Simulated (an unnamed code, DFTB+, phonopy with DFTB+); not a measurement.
# ZnCdS2 (P-4m2): cheap methods against DFT phonons

Wanted: phonons of ZnCdS2 (P-4m2) from tight binding beside DFT, with their cost.

Main program and level: unnamed code; DFT LDA, scalar-relativistic, plane waves, PAW (first level).

### 1. The starting structure

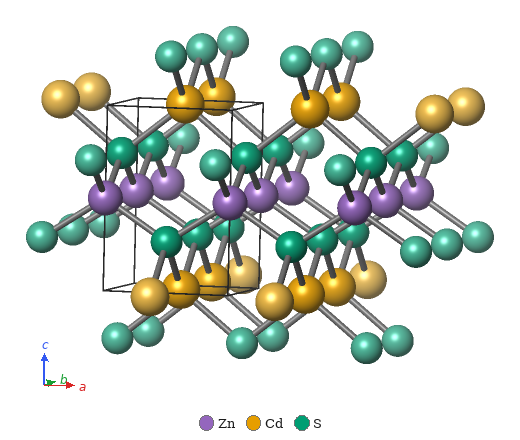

Start, viewed slightly off an axis; zinc purple, cadmium orange, sulfur teal. 2×2×1 cells are drawn. Some periodic images of atoms are drawn too.

### 2. A first look

A cheap run with smearing and empty bands tells whether the crystal has a gap, which sets the smearing width and the k meshes later on.

input.yaml reads:

```yaml
crystal:
  lattice:
    - [3.95435425, 0.0, 0.0]
    - [0.0, 3.95435425, 0.0]
    - [0.0, 0.0, 5.71911689]
  atoms:
    - { symbol: Zn, position: [0.0, 0.0, 0.5] }
    - { symbol: Cd, position: [0.5, 0.5, 0.0] }
    - { symbol: S, position: [0.5, 0.0, 0.27642094] }
    - { symbol: S, position: [0.0, 0.5, 0.72357906] }
kpoints:
  mp_grid: { grid: [4, 4, 4] }
hamiltonian:
  xc: lda
scf:
  occupations: { method: gaussian, width: 0.1 }
output:
  forces: true
  stress: true
  eigenvalues: true
```

The run is started by

```sh
$ dft run input.yaml --threads 2 --pin off --max-ram 5120MiB --backend cpu --events-out ev --progress --plain --runs-dir out
```

Numbers of over 12 decimals in the logs are rounded to 6 here.

Log:

```text
Engine: dft, x86_64-unknown-linux-gnu
Pseudopotentials: kind: paw
Pseudopotential: Zn, paw, valence charge 12, recommended cutoff 420 eV (normal), Zn.paw
Pseudopotential: Cd, paw, valence charge 20, recommended cutoff 420 eV (normal), Cd.paw
Pseudopotential: S, paw, valence charge 6, recommended cutoff 420 eV (normal), S.paw
Functional definition: SPW92
  exchange = slater_x
  correlation = pw_c
Crystal: 4 atoms, lattice volume = 89.429 Å³
Basis set: ecut = 420 eV, 1779 PW (Γ)
Bands: 27, of which v1, the nominal top of the filled ones, is band 22 counted from 1 (21 counted from 0)
Symmetry: 8 space group operations
Space group: P-4m2 (ITA 115), of the structure as read, at distance tolerance 4.5e-5 Å
k-points: 18 of 64 (time reversal used)
Non-local potential: Zn, projectors of the file, l = 0: 2, l = 1: 2, l = 2: 3, l = 3: 1
Non-local potential: Cd, projectors of the file, l = 0: 3, l = 1: 2, l = 2: 2, l = 3: 1
[...]
E_smearing   = -0.000000  (= −TS)
  E_closure    = -0.000000  (closes the sum)
  Σ components = -13105.921227   (vs F -13105.921227, Δ=0.00e0)
--- Forces (eV/Å), atoms counted from 1 ---
  atom   1  Zn    -0.00000000     0.00000000     0.00000000
  atom   2  Cd    -0.00000000     0.00000000     0.00000000
  atom   3  S      0.00000000     0.00000000    -0.08820298
  atom   4  S      0.00000000     0.00000000     0.08820298
  max |Σ_I F_I| component: 1.39e-17 eV/Å
--- Stress (GPa, compression-positive) ---
       -3.741401       0.000000      -0.000000
        0.000000      -3.741401       0.000000
       -0.000000       0.000000      -4.304948
  P = ⅓ Tr σ = -3.9293 GPa (-39.293 kbar)
--- Band table (eV; the first three rows and the last of 18) ---
  k-point 0: bands = [... 18 lower, 4.0320, 5.9338, 6.1321, 6.1321, 7.2926, 9.5117, 10.1308, 12.4204]
  k-point 1: bands = [... 18 lower, 4.2668, 4.8764, 5.7883, 5.7883, 8.4705, 9.7143, 10.2225, 11.7633]
  k-point 2: bands = [... 18 lower, 4.6790, 4.6790, 5.2766, 5.2766, 9.7576, 9.8140, 10.6069, 10.6222]
  k-point 17: bands = [... 18 lower, 3.5078, 3.5952, 3.5952, 3.7119, 11.3233, 11.4228, 11.4228, 11.8098]
[key lines of the parts left out:]
SCF converged after 8 iterations
Free energy (F): -13105.921227 eV
Fermi energy:    6.715337 eV
```

Elapsed: 0.71 s, on 2 threads of AMD EPYC 9R45, shared host; peak memory 0.39 GiB.

Worked out from the results:

| Quantity | Value |
| --- | --- |
| pressure | -3.929 GPa |
| gap on the k-mesh | 1.161 eV |
| volume per atom | 22.36 Å³ |

A gap of 1.2 eV opens on this mesh, so the crystal is taken as an insulator; the start stands at -3.9 GPa.

### 3. Relaxation

Harmonic phonons need atoms free of forces, and the cell at zero pressure is wanted, so the reference level first brings cell and atoms to rest.

input.yaml, the sections that differ from step 2:

```yaml
kpoints:
  mp_grid: { grid: [6, 6, 4] }
scf:
  occupations: { method: gaussian, width: 0.02 }
relax:
  adjacent_minimum: "off"
  f_tol: 0.005
  max_steps: 80
  cell: { stress_tol: 0.05 }
# crystal, hamiltonian, output: as in step 2
```

Log:

```text
[...]
Crystal: 4 atoms, lattice volume = 89.429 Å³
Basis set: ecut = 420 eV, 1779 PW (Γ)
Bands: 27, of which v1, the nominal top of the filled ones, is band 22 counted from 1 (21 counted from 0)
Symmetry: 8 space group operations
[...]
k-points: 30 of 144 (time reversal used)
[...]
SCF iter   1: F=—  HF=-13105.967559 eV  |F-HF|=—  |Δ(HF+E_count)|=         —  Δρ=7.88e-3  dr2=5.51e-2  ethr=1.77e-3  ⟨swp⟩=6.2  Hψ=3557  notcnv=0
[...]
SCF iter   8: F=-13105.949821 eV  HF=-13105.949821 eV  |F-HF|=1.37e-9  |Δ(HF+E_count)|=   6.43e-8  Δρ=2.41e-6  dr2=4.31e-9  ethr=2.27e-10  ⟨swp⟩=8.0  Hψ=3359  notcnv=0
SCF 1 converged in 8 iterations: F = -13105.949821 eV  dr2 = 4.31e-9
[...]
relax step   1: F+E_penalty+E_count = -13105.94982124 eV  Δ(F+E_penalty+E_count) = +0.000e0 eV  max|allowed force component| = 9.292e-2 eV/Å  Δτ_max = 0.0000 Å  P = -3.993 GPa  Ω = 89.429 Å³  (8 SCF iters, dr2 threshold 1.00e-7 eV, accepted)
[...]
relax step   2: F+E_penalty+E_count = -13106.01444892 eV  Δ(F+E_penalty+E_count) = -6.463e-2 eV  max|allowed force component| = 1.947e-1 eV/Å  Δτ_max = 0.0226 Å  P = -0.592 GPa  Ω = 85.015 Å³  energy of the carried Pulay correction = +8.145e-4 eV  (6 SCF iters, dr2 threshold 4.00e-7 eV, accepted)
[...]
relax step   4: F+E_penalty+E_count = -13106.01939155 eV  Δ(F+E_penalty+E_count) = -8.414e-6 eV  max|allowed force component| = 4.009e-5 eV/Å  Δτ_max = 0.0009 Å  P = -0.004 GPa  Ω = 84.282 Å³  energy of the carried Pulay correction = +9.538e-4 eV  (4 SCF iters, dr2 threshold 1.13e-8 eV, accepted)
[...]
relax step   5: F+E_penalty+E_count = -13106.01844179 eV  Δ(F+E_penalty+E_count) = +9.498e-4 eV  max|allowed force component| = 4.241e-4 eV/Å  Δτ_max = 0.0000 Å  P = -0.004 GPa  Ω = 84.282 Å³  stress off target by 5.14e-3 GPa  SCF on the basis re-selected at this cell (its energy is not comparable with the rows above)  (7 SCF iters)
basis re-selected at this cell: Δ(F+E_penalty+E_count) = +9.498e-4 eV, ΔP = -0.000 GPa vs the last step (what re-selecting the basis moved, of the pressure what is left beyond the Pulay correction that the steps carried, after the strain that the cell walked since its last selection, with what the two solves' SCF thresholds leave and, on support functions, any second-order correction that the steps lacked; it is no m [...]
SCF converged after 7 iterations
Free energy (F): -13106.018442 eV
[...]
Internal energy: -13106.018442 eV  (E = F + TS)
E sigma→0 (E₀):  -13106.018442 eV
Fermi energy:    7.629710 eV
[...]
--- Forces (eV/Å), atoms counted from 1 ---
  atom   1  Zn     0.00000000    -0.00000000     0.00000000
  atom   2  Cd     0.00000000     0.00000000     0.00000000
  atom   3  S     -0.00000000     0.00000000    -0.00042409
  atom   4  S     -0.00000000     0.00000000     0.00042409
  max |Σ_I F_I| component: 5.20e-17 eV/Å
--- Stress (GPa, compression-positive) ---
       -0.005139      -0.000000      -0.000000
       -0.000000      -0.005139       0.000000
       -0.000000       0.000000      -0.002841
  P = ⅓ Tr σ = -0.0044 GPa (-0.044 kbar)
--- Band table (eV; the first three rows and the last of 30) ---
  k-point 0: bands = [... 18 lower, 4.6274, 6.7584, 6.9518, 6.9518, 8.3074, 10.2344, 10.9614, 13.2160, ... 1 higher]
  k-point 1: bands = [... 18 lower, 4.8913, 5.7005, 6.5622, 6.5622, 9.4895, 10.4378, 11.0910, 12.5665, ... 1 higher]
  k-point 2: bands = [... 18 lower, 5.3637, 5.3637, 5.9766, 5.9766, 10.6930, 10.7638, 11.3596, 11.5190, ... 1 higher]
  k-point 29: bands = [... 18 lower, 4.0962, 4.1394, 4.1394, 4.3301, 12.2663, 12.2663, 12.4725, 12.8464, ... 1 higher]
--- Relaxed structure (4 steps of the walk, 4 accepted, 1 SCFs on fresh bases) ---
  F+E_penalty+E_count = -13106.01844179 eV   max|allowed force component| = 4.241e-4 eV/Å   (the final SCF, on the basis selected at the relaxed cell)
  cell:  # Å, volume = 84.2815 Å³
    - [3.883609, 0, 0]
    - [0, 3.883609, 0.0]
    - [0, 0.0, 5.588063]
  atoms:
    - { symbol: Zn, position: [0, 0.0, 0.500000] }
    - { symbol: Cd, position: [0.5, 0.5, 1.5166008225937895e-19] }
    - { symbol: S, position: [0.5, 0, 0.275581] }
    - { symbol: S, position: [0, 0.5, 0.724419] }
```

Wall time 5.2 s (2 threads); peak memory 0.44 GiB; 10 s of CPU time.

Step by step:

```tsv
step	energy less that of the first step (eV)	largest force component (eV/Å)	pressure (GPa)	volume (Å³)
1	0.0000	0.0929	-3.99	89.43
2	-0.0646	0.1947	-0.59	85.01
3	-0.0696	0.0098	0.06	84.21
4	-0.0696	0.0000	0.00	84.28
5*	-0.0686	0.0004	0.00	84.28
```

Relaxation steps marked * repeat the geometry before them on a plane-wave basis chosen anew for their cell, so energy and pressure can jump there.

The run keeps the 8 symmetry operations that it works with, so distortions that break them were not tested.

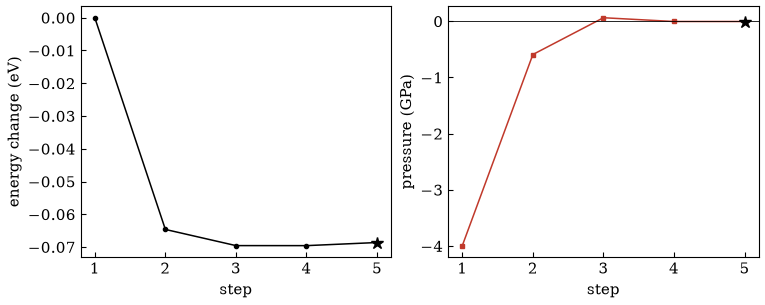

Energy and pressure along the relaxation. Stars mark steps on a basis chosen anew.

```tsv
conventional cell, symmetrised	before	after	change
a (Å)	3.954	3.884	-1.8 %
b (Å)	3.954	3.884	-1.8 %
c (Å)	5.719	5.588	-2.3 %
volume (Å³/atom)	22.36	21.07	-5.8 %
```

Final coordinates:

```xyz
4
Lattice="3.8836 0.0000 0.0000 0.0000 3.8836 0.0000 0.0000 0.0000 5.5881" Properties=species:S:1:pos:R:3 pbc="T T T"
Zn    0.0000    0.0000    2.7940
Cd    1.9418    1.9418    0.0000
S     1.9418    0.0000    1.5400
S     0.0000    1.9418    4.0481
```

Worked out from the results:

* pressure: -0.004373 GPa
* gap on the k-mesh: 1.356 eV
* volume per atom: 21.07 Å³

### 4. Tight relaxation

Linear response wants forces and stress near zero, so the relaxation is tightened. Mesh or smearing change with it, which can move the cell a little.

input.yaml reads:

```yaml
crystal:
  lattice:
    - [3.8836091612, 0.0, 0.0]
    - [0.0, 3.8836091612, 0.0]
    - [0.0, 0.0, 5.588063463]
  atoms:
    - { symbol: Zn, position: [0.0, 0.0, 0.5] }
    - { symbol: Cd, position: [0.5, 0.5, 0.0] }
    - { symbol: S, position: [0.5, 0.0, 0.2755814746] }
    - { symbol: S, position: [0.0, 0.5, 0.7244185254] }
kpoints:
  mp_grid: { grid: [8, 8, 4] }
hamiltonian:
  xc: lda
scf:
  occupations: { method: fixed }
output:
  forces: true
  stress: true
  eigenvalues: true
relax:
  adjacent_minimum: "off"
  f_tol: 0.001
  max_steps: 60
  cell: { stress_tol: 0.01 }
```

Log:

```text
[...]
Crystal: 4 atoms, lattice volume = 84.282 Å³
Basis set: ecut = 420 eV, 1675 PW (Γ)
Bands: 27, of which v1, the nominal top of the filled ones, is band 22 counted from 1 (21 counted from 0)
Symmetry: 8 space group operations
[...]
k-points: 45 of 256 (time reversal used)
[...]
SCF iter   1: F=—  HF=-13106.036853 eV  |F-HF|=—  |Δ(HF+E_count)|=         —  Δρ=7.93e-3  dr2=4.97e-2  ethr=1.77e-3  ⟨swp⟩=5.0  Hψ=4435  notcnv=0  defer=133
[...]
SCF iter   8: F=-13106.020856 eV  HF=-13106.020856 eV  |F-HF|=1.46e-9  |Δ(HF+E_count)|=   4.01e-8  Δρ=2.53e-6  dr2=4.62e-9  ethr=2.27e-10  ⟨swp⟩=9.1  Hψ=6008  notcnv=0
SCF 1 converged in 8 iterations: F = -13106.020856 eV  dr2 = 4.62e-9
[...]
relax step   1: F+E_penalty+E_count = -13106.02085596 eV  Δ(F+E_penalty+E_count) = +0.000e0 eV  max|allowed force component| = 6.036e-4 eV/Å  Δτ_max = 0.0000 Å  P = -0.008 GPa  Ω = 84.282 Å³  (8 SCF iters, dr2 threshold 1.00e-7 eV, accepted)
[...]
relax step   2: F+E_penalty+E_count = -13106.02086160 eV  Δ(F+E_penalty+E_count) = -5.637e-6 eV  max|allowed force component| = 3.436e-4 eV/Å  Δτ_max = 0.0001 Å  P = -0.002 GPa  Ω = 84.274 Å³  energy of the carried Pulay correction = +1.721e-6 eV  (5 SCF iters, dr2 threshold 8.05e-10 eV, accepted)
[...]
relax step   3: F+E_penalty+E_count = -13106.02085709 eV  Δ(F+E_penalty+E_count) = +4.507e-6 eV  max|allowed force component| = 3.428e-4 eV/Å  Δτ_max = 0.0000 Å  P = -0.002 GPa  Ω = 84.274 Å³  stress off target by 8.24e-3 GPa  SCF on the basis re-selected at this cell (its energy is not comparable with the rows above)  (6 SCF iters)
[...]
SCF converged after 6 iterations
Free energy (F): -13106.020857 eV
[...]
Internal energy: -13106.020857 eV  (E = F + TS)
E sigma→0 (E₀):  -13106.020857 eV
Fermi energy:    6.952475 eV
[...]
--- Forces (eV/Å), atoms counted from 1 ---
  atom   1  Zn     0.00000000    -0.00000000    -0.00000000
  atom   2  Cd     0.00000000     0.00000000     0.00000000
  atom   3  S     -0.00000000     0.00000000     0.00034282
  atom   4  S     -0.00000000     0.00000000    -0.00034282
  max |Σ_I F_I| component: 8.50e-17 eV/Å
--- Stress (GPa, compression-positive) ---
       -0.006968       0.000000       0.000000
        0.000000      -0.006968       0.000000
        0.000000       0.000000       0.008244
  P = ⅓ Tr σ = -0.0019 GPa (-0.019 kbar)
--- Band table (eV; the first three rows and the last of 45) ---
  k-point 0: bands = [... 18 lower, 4.6291, 6.7581, 6.9525, 6.9525, 8.3085, 10.2366, 10.9652, 13.2168, ... 1 higher]
  k-point 1: bands = [... 18 lower, 4.8928, 5.7003, 6.5630, 6.5630, 9.4902, 10.4397, 11.0943, 12.5680, ... 1 higher]
  k-point 2: bands = [... 18 lower, 5.3652, 5.3652, 5.9775, 5.9775, 10.6931, 10.7654, 11.3621, 11.5210, ... 1 higher]
  k-point 44: bands = [... 18 lower, 4.0963, 4.1400, 4.1400, 4.3296, 12.2654, 12.2654, 12.4724, 12.8447, ... 1 higher]
--- Relaxed structure (2 steps of the walk, 2 accepted, 1 SCFs on fresh bases) ---
[...]
cell:  # Å, volume = 84.2741 Å³
    - [3.882890, 0.0, 0]
    - [0.0, 3.882890, 0.0]
    - [0, 0.0, 5.589641]
  atoms:
    - { symbol: Zn, position: [0, 0.0, 0.5] }
    - { symbol: Cd, position: [0.500000, 0.500000, 0.0] }
    - { symbol: S, position: [0.500000, 0.0, 0.275562] }
    - { symbol: S, position: [0, 0.500000, 0.724438] }
```

It took 4.4 s on 2 threads; peak memory 0.46 GiB; 8.5 s of CPU time.

Little changed from the start: no atom moved by 0.005 Å and no cell edge by 0.1 %.

Numbers from this step:

* pressure: -0.001897 GPa

The pressure is down to 0.002 GPa, small enough for phonons.

(Part 1 of 4 ends here.)

[Host names and launcher messages were left out of these logs when they were recorded.]

[Logs are printed without paths, hosts, clocks, repeated set-up lines and the standing remarks that a program may print on its own settings, such as how far it seeks lower states.]

[Hosts, paths, dates, database ids (printed as entryN), source tags and the programs' standing remarks are cut or masked in the printed files.]
